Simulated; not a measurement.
# Simulated emission lines of MoS₂

MoS₂, hexagonal, space group P6₃/mmc (No. 194); a = 3.169 Å and c = 12.324 Å. Calculated with the PBEsol functional (a plane-wave cutoff of 420 eV and 12 × 12 × 4 k-points); the density of states was taken on 18 × 18 × 4 k-points. Each emission line was made from the density of states around the emitting atom, broadened by 0.3 eV (Gaussian, full width), by the core hole's lifetime and by 0.03 eV more for each eV of depth, for the lifetime of the hole that is left in the band, without transition matrix elements; energies count from the valence-band top, not from the core level.

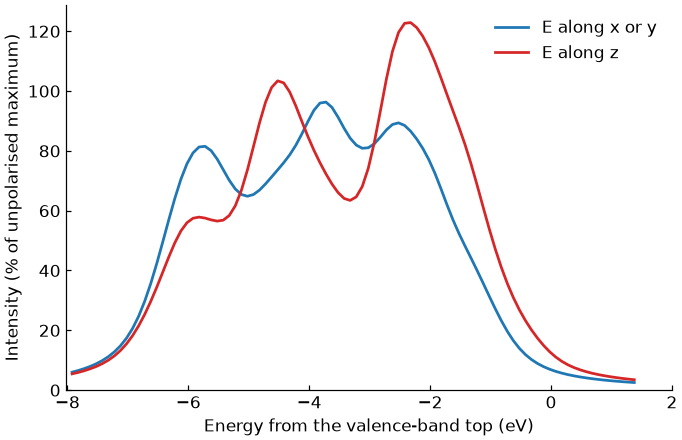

Peaks of over 60 % of a curve's maximum lie at −5.7, −3.7 and −2.5 eV with E along x or y; −4.5 and −2.3 eV with E along z. The S K-beta line shows p states of S, and light polarised along an axis picks the p orbitals that point along it. The difference between the curves is the anisotropy of these orbitals in the crystal.

The run (SCF and DOS, PBEsol, MoS2, 6 atoms, k-mesh 12×12×4, cutoff 420 eV, dense mesh 18×18×4) took 21 s on 4 threads of Intel Xeon at 2.50GHz (Skylake/Cascade Lake), shared host.
